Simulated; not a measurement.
# What the image correction does: Zn_i in Li₂ZnCl₄

A Zn interstitial, placed in a void with 6 neighbours (Zn_i) in Li₂ZnCl₄ (Fd3̄m), in a supercell of 56 atoms. The total energies were computed with PBEsol. The same total energies are turned into formation energies twice: with the image charges screened by the host's static dielectric constant, and with the electronic dielectric constant.

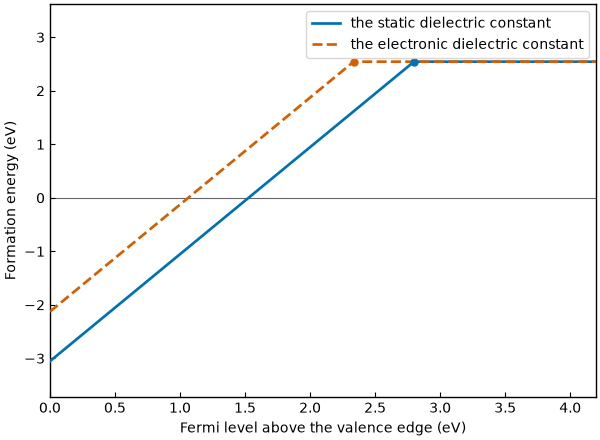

| charge state | static dielectric constant (eV) | the electronic dielectric constant (eV) | difference (eV) |
| --- | --- | --- | --- |
| +2 | −3.05 | −2.13 | 0.93 |
| +1 | 0.04 | 0.28 | 0.23 |
| 0 | 2.54 | 2.54 | 0.00 |

The ions were relaxed, so their share of the screening is missing; the state +2 shifts up by 0.93 eV, while the neutral one stays. ε(+2/0) moves from 2.80 to 2.34 eV above the valence edge. Energies are for the Fermi level at the valence edge, with pure elements as references. Charge state −1 is left out, since by one of the two corrections a carrier would sit in a band there.

Measured cost of this study's runs, whether or not they are used above, all on 4 threads of Arm Neoverse N1, shared host:

| run | level | formula | atoms | charge | k-mesh | cutoff | runs | wall time |
| --- | --- | --- | --- | --- | --- | --- | --- | --- |
| relaxation of atoms | PBEsol, spin-polarised | Li16Zn9Cl32 | 57 | -1 | 1×1×1 | 420 eV | 1 | 17 min |
| relaxation of atoms | PBEsol | Li16Zn9Cl32 | 57 | 0 | 1×1×1 | 420 eV | 1 | 4.4 min |
| relaxation of atoms | PBEsol, spin-polarised | Li16Zn9Cl32 | 57 | +1 | 1×1×1 | 420 eV | 1 | 5.9 min |
| relaxation of atoms | PBEsol | Li16Zn9Cl32 | 57 | +2 | 1×1×1 | 420 eV | 1 | 2.6 min |
| relaxation of atoms | PBEsol | Li2ZnCl4 | 56 | 0 | 1×1×1 | 420 eV | 1 | 26 s |
| SCF and bands | PBEsol | Li2ZnCl4 | 14 | 0 | 5×5×5 | 420 eV | 2 | 25 s each |
| SCF and fields at the nuclei, from a saved state | PBEsol, spin-polarised | Li16Zn9Cl32 | 57 | -1 | 2×2×2 | 420 eV | 1 | 6.1 min |
| SCF, from a saved state | PBEsol | Li16Zn9Cl32 | 57 | 0 | 2×2×2 | 420 eV | 4 | 2.3 to 2.6 min each |
| SCF and fields at the nuclei, from a saved state | PBEsol, spin-polarised | Li16Zn9Cl32 | 57 | +1 | 2×2×2 | 420 eV | 1 | 6.3 min |
| SCF, from a saved state | PBEsol | Li16Zn9Cl32 | 57 | +2 | 2×2×2 | 420 eV | 1 | 2.6 min |
| SCF | PBEsol | Li2ZnCl4 | 56 | 0 | 2×2×2 | 420 eV | 1 | 23 s |
| place-levels (post-processing) | PBEsol | Li16Zn9Cl32 | 57 | 0 | – | – | 1 | 0.76 s |
| place-levels (post-processing) (altered settings) | PBEsol | Li16Zn9Cl32 | 57 | 0 | – | – | 1 | 0.79 s |

Each time is that of one step. Some steps read the files of earlier runs, which need not all be listed here.
